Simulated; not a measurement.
# ZnHOF (Pnma): band gap by G0W0 on PBE, part 2 of 3

Wanted: the gap of ZnHOF (Pnma) with a many-body correction, and the time that it takes.

PBE, then G0W0 on it, plane waves, PAW. Known limits of the many-body steps: finite bands, screening cutoff and k mesh; no spin-orbit coupling in G0W0; d shells not analysed.

So far: The starting structure; Relaxation.

## Step 3: The PBE band structure

Level of this step: DFT, PBE, plane waves, PAW; PAW set soft_1.

Levels along a band path and on the mesh show where this functional puts the band edges.

File input.yaml:

```yaml
crystal:
  lattice:
    - [10.228, 0.0, 0.0]
    - [0.0, 3.1125, 0.0]
    - [0.0, 0.0, 4.7165]
  atoms:
    - { symbol: Zn, position: [0.1282184739, 0.75, 0.524912331] }
    - { symbol: Zn, position: [0.3717815261, 0.25, 0.024912331] }
    - { symbol: Zn, position: [0.6282184739, 0.75, 0.975087669] }
    - { symbol: Zn, position: [0.8717815261, 0.25, 0.475087669] }
    - { symbol: H, position: [0.9141167078, 0.75, 0.9037693427] }
    - { symbol: H, position: [0.5858832922, 0.25, 0.4037693427] }
    - { symbol: H, position: [0.4141167078, 0.75, 0.5962306573] }
    - { symbol: H, position: [0.0858832922, 0.25, 0.0962306573] }
    - { symbol: O, position: [0.4418459365, 0.75, 0.795157278] }
    - { symbol: O, position: [0.0581540635, 0.25, 0.295157278] }
    - { symbol: O, position: [0.9418459365, 0.75, 0.704842722] }
    - { symbol: O, position: [0.5581540635, 0.25, 0.204842722] }
    - { symbol: F, position: [0.1935687898, 0.25, 0.8019459431] }
    - { symbol: F, position: [0.3064312102, 0.75, 0.3019459431] }
    - { symbol: F, position: [0.6935687898, 0.25, 0.6980540569] }
    - { symbol: F, position: [0.8064312102, 0.75, 0.1980540569] }
kpoints:
  mp_grid: { grid: [2, 8, 6] }
  band_path:
    path:
      - [[0.0, 0.0, 0.0], [0.5, 0.0, 0.0], [0.5, 0.5, 0.0], [0.0, 0.5, 0.0], [0.0, 0.0, 0.0], [0.0, 0.0, 0.5], [0.5, 0.0, 0.5], [0.5, 0.5, 0.5], [0.0, 0.5, 0.5], [0.0, 0.0, 0.5]]
      - [[0.5, 0.0, 0.0], [0.5, 0.0, 0.5]]
      - [[0.0, 0.5, 0.0], [0.0, 0.5, 0.5]]
      - [[0.5, 0.5, 0.0], [0.5, 0.5, 0.5]]
    npoints: 10
hamiltonian:
  xc: pbe
  pseudopotentials: { kind: paw, paw: { folder: soft_1 } }
scf:
  occupations: { method: fermi_dirac, width: 0.02 }
  n_extra_bands: 9
output:
  eigenvalues: true
  forces: true
  stress: true
  write_density: true
  write_potential: true
  elf: true
  volumetric_format: npy
```

Command:

```sh
> dft run input.yaml --threads 2 --pin off --max-ram 92160MiB --backend cuda --events-out ev --progress --plain --runs-dir out --devices 1 --max-vram 13GiB
```

Numbers of over 12 decimals in the logs are rounded to 6 here.

The program printed:

```text
[...]
GPUs: using 1 of 1 available (devices: 1).
[...]
GPU FFT provider: cuFFT
GPU libraries: cuBLAS 13.8.2, cuFFT 12.4.0, cuSOLVER 12.3.4
Crystal: 16 atoms, lattice volume = 150.148 Å³
Basis set: ecut = 420 eV, 2935 PW (Γ), exchange–correlation on 144×48×64 points (8 copies of the dense FFT grid, shifted against one another)
Bands: 61, of which v1, the nominal top of the filled ones, is band 52 counted from 1 (51 counted from 0)
Symmetry: 8 space group operations
[...]
k-points: 40 of 96
[...]
GPU buffer pool allocated for 55296 grid points (all kernels)
[...]
SCF iter   1: F=—  HF=-18867.556092 eV  |F-HF|=—  |Δ(HF+E_count)|=         —  Δρ=2.35e-1  dr2=6.97e1  ethr=3.10e-3  ⟨swp⟩=7.5  Hψ=11022  notcnv=0
[...]
SCF iter  11: F=-18847.370864 eV  HF=-18847.370864 eV  |F-HF|=3.13e-8  |Δ(HF+E_count)|=   7.58e-7  Δρ=4.29e-6  dr2=2.61e-8  ethr=9.62e-11  ⟨swp⟩=19.4  Hψ=23393  notcnv=0
SCF 1 converged in 11 iterations: F = -18847.370864 eV  dr2 = 2.61e-8
  Residual-converged pass: ⟨swp⟩=1.1  Hψ=2602  notcnv=0  max |occ|·‖R‖ = 7.0e-9 eV (tolerance 1.0e-8 eV)  dr2=2.61e-8  dr2_onsite=1.61e-9  max |Δocc| = 0.0e0
[...]
NSCF: frozen V_eff on 124 k-points
SCF converged after 11 iterations
Free energy (F): -18847.370864 eV
[...]
Internal energy: -18847.370864 eV  (E = F + TS)
E sigma→0 (E₀):  -18847.370864 eV
Fermi energy:    6.050516 eV
[...]
--- Forces (eV/Å), atoms counted from 1 ---
  atom   1  Zn     0.00541216     0.00000000     0.00045034
  atom   2  Zn    -0.00541216     0.00000000     0.00045034
  atom   3  Zn     0.00541216     0.00000000    -0.00045034
  atom   4  Zn    -0.00541216     0.00000000    -0.00045034
  atom   5  H     -0.00888948     0.00000000    -0.01242190
  atom   6  H      0.00888948     0.00000000    -0.01242190
  atom   7  H     -0.00888948     0.00000000     0.01242190
  atom   8  H      0.00888948     0.00000000     0.01242190
  atom   9  O      0.01938102     0.00000000    -0.00762116
  atom  10  O     -0.01938102     0.00000000    -0.00762116
  atom  11  O      0.01938102     0.00000000     0.00762116
  atom  12  O     -0.01938102     0.00000000     0.00762116
  atom  13  F      0.00030373     0.00000000    -0.00850902
  atom  14  F     -0.00030373     0.00000000    -0.00850902
  atom  15  F      0.00030373     0.00000000     0.00850902
  atom  16  F     -0.00030373     0.00000000     0.00850902
  max |Σ_I F_I| component: 3.31e-18 eV/Å
--- Stress (GPa, compression-positive) ---
        5.429019       0.000000       0.000000
        0.000000       5.727439       0.000000
        0.000000       0.000000       3.041222
  P = ⅓ Tr σ = 4.7326 GPa (47.326 kbar)
--- Band table (eV; the first three rows and the last of 40) ---
  k-point 0: bands = [... 48 lower, 4.1814, 4.3475, 4.6093, 4.6797, 7.4074, 9.7255, 10.1329, 12.1423, ... 5 higher]
  k-point 1: bands = [... 48 lower, 4.1722, 4.3311, 4.5750, 4.6412, 7.8076, 9.8681, 10.3010, 11.8933, ... 5 higher]
  k-point 2: bands = [... 48 lower, 4.1852, 4.2903, 4.5084, 4.5528, 8.7524, 10.2967, 10.5947, 11.3666, ... 5 higher]
  k-point 39: bands = [... 48 lower, 3.9707, 3.9707, 3.9707, 3.9707, 11.9609, 11.9609, 11.9609, 11.9609, ... 5 higher]
```

The job ended after 20 s (1 × NVIDIA H100 80GB HBM3 (shared by 6 runs) with 2 threads of AMD EPYC 7R13 (Zen 3), shared host; peak memory 1.1 GiB; 12 s of CPU time).

Numbers from this step:

| Property | Result |
| --- | --- |
| pressure | 4.733 GPa |
| filled bands | 52 |
| gap | 2.728 eV |
| valence top at | Γ |
| conduction bottom at | Γ |
| least direct gap | 2.728 eV |

Over mesh and path the gap is 2.728 eV, direct, at k = Γ. The pressure in this cell is 5 GPa; the cell is kept.

Electronic bands along the path, in eV, zero at the top of the highest nominally filled band:

| point | band 49 | band 50 | band 51 | band 52 | band 53 | band 54 | band 55 | band 56 |
| --- | --- | --- | --- | --- | --- | --- | --- | --- |
| Γ | -0.50 | -0.33 | -0.07 | 0.00 | 2.73 | 5.05 | 5.45 | 7.46 |
| X | -0.44 | -0.44 | -0.03 | -0.03 | 3.56 | 3.56 | 6.83 | 6.83 |
| S | -0.77 | -0.77 | -0.77 | -0.77 | 7.32 | 7.32 | 7.32 | 7.32 |
| Y | -1.17 | -1.17 | -0.49 | -0.49 | 7.24 | 7.24 | 7.45 | 7.45 |
| Γ | -0.50 | -0.33 | -0.07 | 0.00 | 2.73 | 5.05 | 5.45 | 7.46 |
| Z | -0.44 | -0.44 | -0.19 | -0.19 | 5.17 | 5.17 | 6.29 | 6.29 |
| U | -0.44 | -0.44 | -0.19 | -0.19 | 5.47 | 5.47 | 5.85 | 5.85 |
| R | -0.71 | -0.71 | -0.71 | -0.71 | 7.28 | 7.28 | 7.28 | 7.28 |
| T | -0.90 | -0.90 | -0.60 | -0.60 | 7.11 | 7.11 | 7.45 | 7.45 |
| Z | -0.44 | -0.44 | -0.19 | -0.19 | 5.17 | 5.17 | 6.29 | 6.29 |
| jump to X | -0.44 | -0.44 | -0.03 | -0.03 | 3.56 | 3.56 | 6.83 | 6.83 |
| U | -0.44 | -0.44 | -0.19 | -0.19 | 5.47 | 5.47 | 5.85 | 5.85 |
| jump to Y | -1.17 | -1.17 | -0.49 | -0.49 | 7.24 | 7.24 | 7.45 | 7.45 |
| T | -0.90 | -0.90 | -0.60 | -0.60 | 7.11 | 7.11 | 7.45 | 7.45 |
| jump to S | -0.77 | -0.77 | -0.77 | -0.77 | 7.32 | 7.32 | 7.32 | 7.32 |
| R | -0.71 | -0.71 | -0.71 | -0.71 | 7.28 | 7.28 | 7.28 | 7.28 |

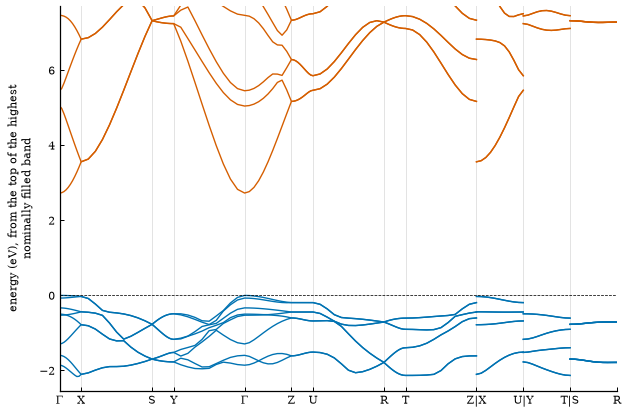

Electronic bands along the path; lines of filled and empty bands in two colours.

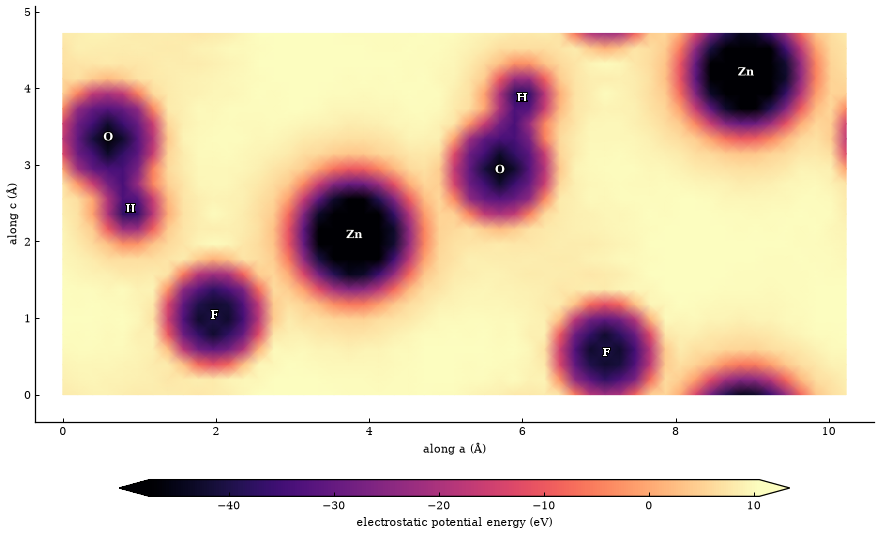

Electrostatic potential energy in the ac plane at fractional y = 0.250, with atoms of Zn and H and O and F within 0.2 Å of it. With pseudopotentials it is smooth inside the atoms' cores, unlike the true potential. The map starts off the cell's origin, so that atoms lie inside it.

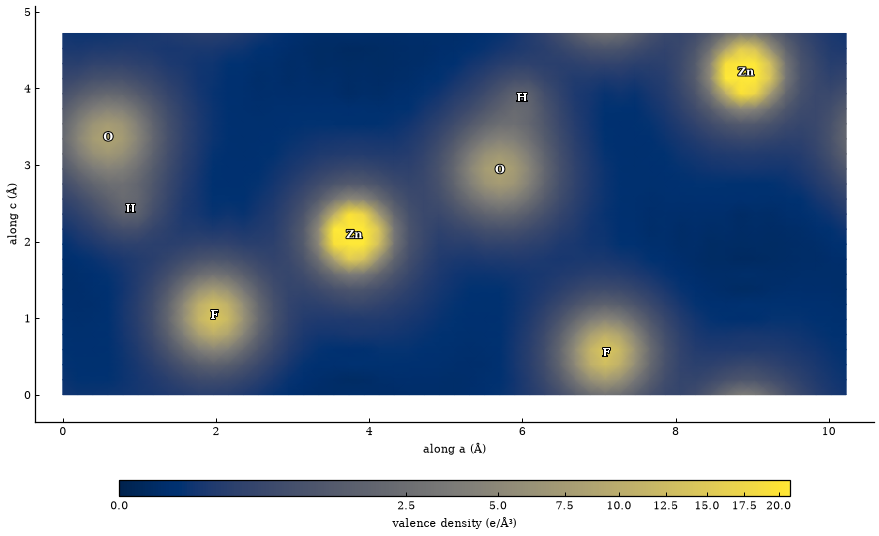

Valence density in the ac plane at fractional y = 0.250, with atoms of Zn and H and O and F within 0.2 Å of it. It is the smooth field of the valence electrons, not physical close to the nuclei. The map starts off the cell's origin, so that atoms lie inside it. The colour scale is stretched toward low values.

(Part 2 of 3 ends here.)

[Paths, hosts, dates, memory and timing lines, banners, echoed tables and standing remarks are left out of the program output.]

[Logs are printed without paths, hosts, clocks, repeated set-up lines and the standing remarks that a program may print on its own settings, such as how far it seeks lower states.]

[Runs of the session that timed out or met a known fault of the program may be left out.]

[Cells called generated may have been cut or substituted from an entry of the Crystallography Open Database or the Materials Project.]

[Hosts, paths, dates, database ids (printed as entryN), source tags and the programs' standing remarks are cut or masked in the printed files.]

[Where an RPA ε∞ is given, it is that of the G0W0 mesh and is not shown converged in it. Names of k-points follow the symmetry that the program found, which can be lower than the space group named. Band edges on a path are those of the sampled points; other points can move an edge, and change direct to indirect where valleys lie close.]

[Hybrid gaps are those of their k-mesh and are not shown converged in it.]
